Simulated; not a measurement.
Single-point calculation, with input and output: CaBeCdP₂

CaBeCdP₂ (P4/mmm, 5 atoms in the cell), computed with DFT, PBE, plane waves, PAW, no spin polarisation.

The structure was made by a generator, so it may or may not be a known phase. Some settings of this run were made unusual or wrong on purpose.

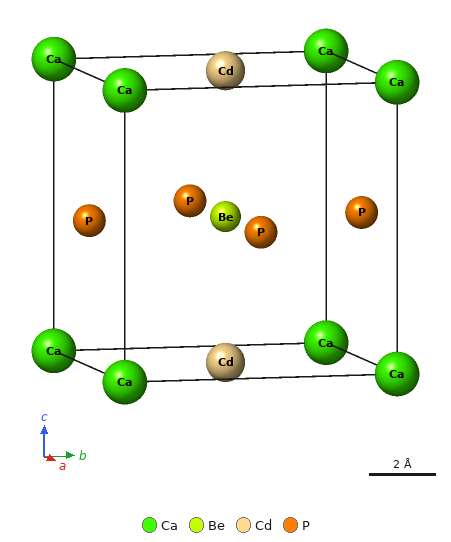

Fig. 1: The structure as given in the input (ball-and-stick view of the cell of the calculation, seen slightly off an axis).

**The input**
```yaml
crystal:
  lattice:
    - [8.54536883, 0.0, 0.0]
    - [0.0, 8.54536883, 0.0]
    - [0.0, 0.0, 8.91920523]
  atoms:
    - { symbol: Ca, position: [0.0, 0.0, 0.0] }
    - { symbol: Be, position: [0.5, 0.5, 0.5] }
    - { symbol: Cd, position: [0.5, 0.5, 0.0] }
    - { symbol: P, position: [0.5, 0.0, 0.5] }
    - { symbol: P, position: [0.0, 0.5, 0.5] }
basis:
  ecutwfc: 420
kpoints:
  mp_grid: { grid: [8, 8, 8] }
hamiltonian:
  xc: pbe
scf:
  occupations: { method: gaussian, width: 0.1 }
  max_iter: 80
output:
  forces: true
  eigenvalues: true
  stress: true
```

Command:
```bash
dft run input.yaml --threads 1 --pin off --max-ram 2048MiB --backend cpu --events-out ev --progress --plain --runs-dir out
```

**Output**
```
Engine: dft, x86_64-unknown-linux-gnu
Pseudopotentials: kind: paw
Pseudopotential: Ca, paw, valence charge 10, recommended cutoff 420 eV (normal), Ca.paw
Pseudopotential: Be, paw, valence charge 2, recommended cutoff 420 eV (normal), Be.paw
Pseudopotential: Cd, paw, valence charge 20, recommended cutoff 420 eV (normal), Cd.paw
Pseudopotential: P, paw, valence charge 5, recommended cutoff 420 eV (normal), P.paw
Functional definition: PBE
  parameter kappa = 0.804
  parameter beta = 0.06672455060314922
  exchange = pbe_x(kappa = kappa, mu = beta*pi^2/3)
  correlation = pbe_c(beta = beta)
Crystal: 5 atoms, lattice volume = 651.310 Å³
Basis set: ecut = 420 eV, 12693 PW (Γ), exchange–correlation on 120×120×120 points (8 copies of the dense FFT grid, shifted against one another)
Bands: 26, of which v1, the nominal top of the filled ones, is band 21 counted from 1 (20 counted from 0)
Symmetry: 16 space group operations
Space group: P4/mmm (ITA 123), of the structure as read, at distance tolerance 8.7e-5 Å
k-points: 75 of 512
Non-local potential: Ca, projectors of the file, l = 0: 3, l = 1: 2, l = 2: 2
Non-local potential: Be, projectors of the file, l = 0: 2, l = 1: 2, l = 2: 1
Non-local potential: Cd, projectors of the file, l = 0: 3, l = 1: 2, l = 2: 2, l = 3: 1
Non-local potential: P, projectors of the file, l = 0: 2, l = 1: 2, l = 2: 2
PAW form: soft (Blöchl's): semilocal exchange-correlation on the pseudo side does not see the compensation charge
PAW one-centre angular grid: Ca, 110 points (default); XC on 64 Gauss nodes
PAW one-centre angular grid: Be, 110 points (default); XC on 64 Gauss nodes
PAW one-centre angular grid: Cd, 590 points (default); XC on 64 Gauss nodes
PAW one-centre angular grid: P, 110 points (default); XC on 64 Gauss nodes
Initial density: superposition of atomic densities (neutral atoms: chi_scale 0, normalization atom), corrected by the library's trained network
Initial wavefunctions: pseudopotential atomic-orbital guess
Functional: x = pbe(κ = 0.804, μ = 0.2195149727645171), c = pbe(β = 0.06672455060314922)
SCF iter   1: F=—  HF=-11662.318017 eV  |F-HF|=—  |Δ(HF+E_count)|=         —  Δρ=1.44e-2  dr2=1.04e1  ethr=1.77e-3  ⟨swp⟩=10.2  Hψ=10540  notcnv=0
preconditioner: auto → LDOS  [metal: Δε(μ)=0.000 eV  Ē_g=5.511 eV  σ=0.100 eV  W_gap=0.00  n_scr=56 (ndim 8)  ℏωp=7.4 eV  f_vac=0.370  D(μ)=36.77/eV (n_scr^D=364)  β→1.0]
SCF iter   2: F=—  HF=-11686.356453 eV  |F-HF|=—  |Δ(HF+E_count)|=    2.40e1  Δρ=1.47e-1  dr2=6.94e2  ethr=1.77e-3  ⟨swp⟩=9.4  Hψ=12255  notcnv=0  defer=10  recentre
preconditioner: auto → Resta (q_TF=auto, 1.728 Å⁻¹)  ε∞=3.3  [insulator: Δε(μ)=0.572 eV  Ē_g=4.874 eV  σ=0.100 eV  W_gap=0.97  n_scr=56 (ndim 8)  ℏωp=7.4 eV  f_vac=0.227  D(μ)=0.29/eV (n_scr^D=0)  ε∞_Penn≈3.3  β→0.5]
SCF iter   3: F=—  HF=-11661.826528 eV  |F-HF|=—  |Δ(HF+E_count)|=    2.45e1  Δρ=1.24e-2  dr2=8.66e0  ethr=1.77e-3  ⟨swp⟩=6.5  Hψ=6906  notcnv=0  defer=10
SCF iter   4: F=—  HF=-11661.158405 eV  |F-HF|=—  |Δ(HF+E_count)|=   6.68e-1  Δρ=1.13e-2  dr2=6.97e0  ethr=1.77e-3  ⟨swp⟩=4.8  Hψ=3996  notcnv=0  defer=9
SCF iter   5: F=—  HF=-11660.359483 eV  |F-HF|=—  |Δ(HF+E_count)|=   7.99e-1  Δρ=6.46e-3  dr2=6.25e-1  ethr=1.77e-3  ⟨swp⟩=6.7  Hψ=5470  notcnv=0  defer=21
SCF iter   6: F=—  HF=-11660.334631 eV  |F-HF|=—  |Δ(HF+E_count)|=   2.49e-2  Δρ=6.82e-3  dr2=2.48e0  ethr=1.49e-3  ⟨swp⟩=4.4  Hψ=3980  notcnv=0  defer=10  recentre
SCF iter   7: F=—  HF=-11660.186183 eV  |F-HF|=—  |Δ(HF+E_count)|=   1.48e-1  Δρ=4.94e-3  dr2=7.40e-1  ethr=1.49e-3  ⟨swp⟩=4.6  Hψ=3758  notcnv=0  defer=3
SCF iter   8: F=—  HF=-11660.400417 eV  |F-HF|=—  |Δ(HF+E_count)|=   2.14e-1  Δρ=8.32e-3  dr2=3.77e0  ethr=1.49e-3  ⟨swp⟩=3.0  Hψ=2915  notcnv=0  recentre
SCF iter   9: F=—  HF=-11660.200229 eV  |F-HF|=—  |Δ(HF+E_count)|=   2.00e-1  Δρ=4.83e-3  dr2=1.23e0  ethr=1.49e-3  ⟨swp⟩=2.2  Hψ=2678  notcnv=0  defer=1
SCF iter  10: F=—  HF=-11660.170210 eV  |F-HF|=—  |Δ(HF+E_count)|=   3.00e-2  Δρ=3.92e-3  dr2=7.74e-1  ethr=1.49e-3  ⟨swp⟩=2.0  Hψ=2260  notcnv=0
SCF iter  11: F=—  HF=-11660.159372 eV  |F-HF|=—  |Δ(HF+E_count)|=   1.08e-2  Δρ=3.30e-3  dr2=6.13e-1  ethr=1.49e-3  ⟨swp⟩=2.0  Hψ=2219  notcnv=0
SCF iter  12: F=—  HF=-11660.132929 eV  |F-HF|=—  |Δ(HF+E_count)|=   2.64e-2  Δρ=3.20e-4  dr2=4.62e-3  ethr=1.46e-3  ⟨swp⟩=1.2  Hψ=1981  notcnv=0
SCF iter  13: F=—  HF=-11660.132091 eV  |F-HF|=—  |Δ(HF+E_count)|=   8.38e-4  Δρ=2.66e-4  dr2=4.07e-3  ethr=1.10e-5  ⟨swp⟩=2.8  Hψ=2738  notcnv=0
SCF iter  14: F=—  HF=-11660.131941 eV  |F-HF|=—  |Δ(HF+E_count)|=   1.50e-4  Δρ=1.51e-4  dr2=1.11e-3  ethr=9.69e-6  ⟨swp⟩=1.2  Hψ=1962  notcnv=0
SCF iter  15: F=—  HF=-11660.131888 eV  |F-HF|=—  |Δ(HF+E_count)|=   5.37e-5  Δρ=4.44e-5  dr2=1.03e-4  ethr=2.64e-6  ⟨swp⟩=1.6  Hψ=2069  notcnv=0
SCF iter  16: F=—  HF=-11660.131880 eV  |F-HF|=—  |Δ(HF+E_count)|=   7.77e-6  Δρ=5.32e-6  dr2=2.05e-7  ethr=2.44e-7  ⟨swp⟩=1.9  Hψ=2295  notcnv=0
SCF iter  17: F=—  HF=-11660.131861 eV  |F-HF|=—  |Δ(HF+E_count)|=   1.85e-5  Δρ=4.62e-6  dr2=1.56e-7  ethr=2.38e-10  ⟨swp⟩=18.9  Hψ=13588  notcnv=0
SCF iter  18: F=-11660.131861 eV  HF=-11660.131861 eV  |F-HF|=1.72e-9  |Δ(HF+E_count)|=   2.59e-8  Δρ=1.55e-6  dr2=2.85e-8  ethr=2.38e-10  ⟨swp⟩=3.7  Hψ=7153  notcnv=0
SCF 1 converged in 18 iterations: F = -11660.131861 eV  dr2 = 2.85e-8
  greatest PAW one-centre occupation: 1.000 electrons in one spin orbital (limit 2), on the Cd atom at site 2 (counted from 0), in its partial waves of l = 0
```

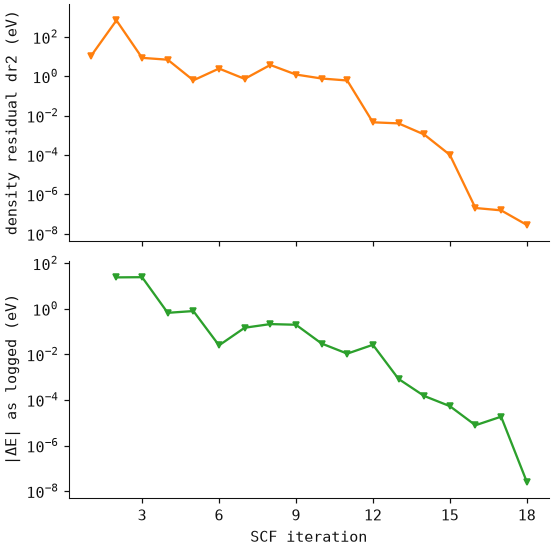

Fig. 2: Convergence of the self-consistent field: density residual dr2 and size of the energy change against the SCF iteration. The residual falls unevenly and jumps up by a factor of two or more 3 times on the way down.

```
SCF converged after 18 iterations
Free energy (F): -11660.131861 eV
Harris-Foulkes:  -11660.131861 eV  (|F-HF|=1.72e-9)
Internal energy: -11659.935884 eV  (E = F + TS)
E sigma→0 (E₀):  -11660.033873 eV
Entropy (-TS):   -0.195977 eV (-39.195 meV/atom)
Fermi energy:    -2.255049 eV
--- Per-component energies (eV) ---
  E_band       = -1028.971647
  E_kinetic    = 911.910102
  E_local      = -7654.868803  (includes V_loc(G=0)·N_el)
  E_nonlocal   = 169.689189
  E_hartree    = 3335.288934
  E_xc         = -434.286468
  E_vxc        = -504.653694  (∫ρ·V_xc dr)
  E_paw        = -6139.180502  (= ΣΔE_a)
  E_vpaw       = -621.627343  (= ΣTr[D̂ρ^β])
  E_aug_tail   = 0.000014  (compensation charges beyond the density's cutoff)
  E_ewald      = -1848.488350
  E_smearing   = -0.195977  (= −TS)
  E_closure    = 0.000000  (closes the sum)
  Σ components = -11660.131861   (vs F -11660.131861, Δ=0.00e0)
--- Forces (eV/Å), atoms counted from 1 ---
  atom   1  Ca    -0.00000000     0.00000000     0.00000000
  atom   2  Be     0.00000000     0.00000000     0.00000000
  atom   3  Cd    -0.00000000    -0.00000000     0.00000000
  atom   4  P      0.00000000    -0.00000000     0.00000000
  atom   5  P      0.00000000     0.00000000     0.00000000
  max |Σ_I F_I| component: 4.96e-29 eV/Å
--- Stress (GPa, compression-positive) ---
       -0.837200       0.000000       0.000000
        0.000000      -0.837200       0.000000
        0.000000       0.000000      -0.600286
  P = ⅓ Tr σ = -0.7582 GPa (-7.582 kbar)
--- Band table (eV; the first three rows and the last of 75) ---
  k-point 0: bands = ["-103.8482", "-64.9098", "-64.9098", "-64.9020", "-46.6891", "-27.5935", "-27.5935", "-27.5892", "-10.5909", "-10.5758", "-9.7230", "-9.7213", "-9.7106", "-9.7106", "-9.7103", "-3.8963", "-3.1209", "-2.4879", "-2.4879", "-2.3749", "-2.3440", "-2.2448", "-2.2299", "-2.2299", "-1.2639", "-1.2495"]
  k-point 1: bands = ["-103.8482", "-64.9098", "-64.9098", "-64.9020", "-46.6891", "-27.5935", "-27.5935", "-27.5892", "-10.5909", "-10.5758", "-9.7230", "-9.7213", "-9.7106", "-9.7106", "-9.7103", "-3.8800", "-3.1612", "-2.4873", "-2.4873", "-2.4283", "-2.2741", "-2.2470", "-2.2300", "-2.2300", "-1.2618", "-1.2495"]
  k-point 2: bands = ["-103.8482", "-64.9098", "-64.9098", "-64.9020", "-46.6891", "-27.5935", "-27.5935", "-27.5892", "-10.5909", "-10.5758", "-9.7230", "-9.7213", "-9.7106", "-9.7106", "-9.7103", "-3.8338", "-3.2600", "-2.4858", "-2.4858", "-2.4778", "-2.2525", "-2.2302", "-2.2302", "-2.1876", "-1.2569", "-1.2493"]
  k-point 74: bands = ["-103.8482", "-64.9098", "-64.9098", "-64.9020", "-46.6891", "-27.5935", "-27.5935", "-27.5892", "-10.5830", "-10.5830", "-9.7230", "-9.7213", "-9.7106", "-9.7106", "-9.7103", "-3.7023", "-3.6819", "-2.4181", "-2.3727", "-2.3053", "-2.3053", "-2.2129", "-2.1753", "-1.9099", "-1.2401", "-1.2382"]
```

**Outcome**

- outcome: converged
- space group (tolerance 0.01 Å): P4/mmm (123)
- electrons treated: 42
- free energy: −11660.1319 eV
- Fermi energy: −2.255 eV
- gap on the k-point mesh: none (metallic)
- pressure: −0.76 GPa
- largest force (length of the vector): under 0.001 eV/Å
- hardware: 1 thread of Intel Xeon (Sapphire Rapids), 16 GiB of memory available, shared host
- wall time: 99 s
- peak memory: 1.3 GiB

**What went wrong**

A setting was made wrong on purpose: a lattice typed in bohr (`crystal.lattice`). Numbers in bohr are read as ångström, so the cell is 1.89 times too large and the atoms hardly bond. The run converged all the same; its numbers are those of the faulty input and shouldn't be used.
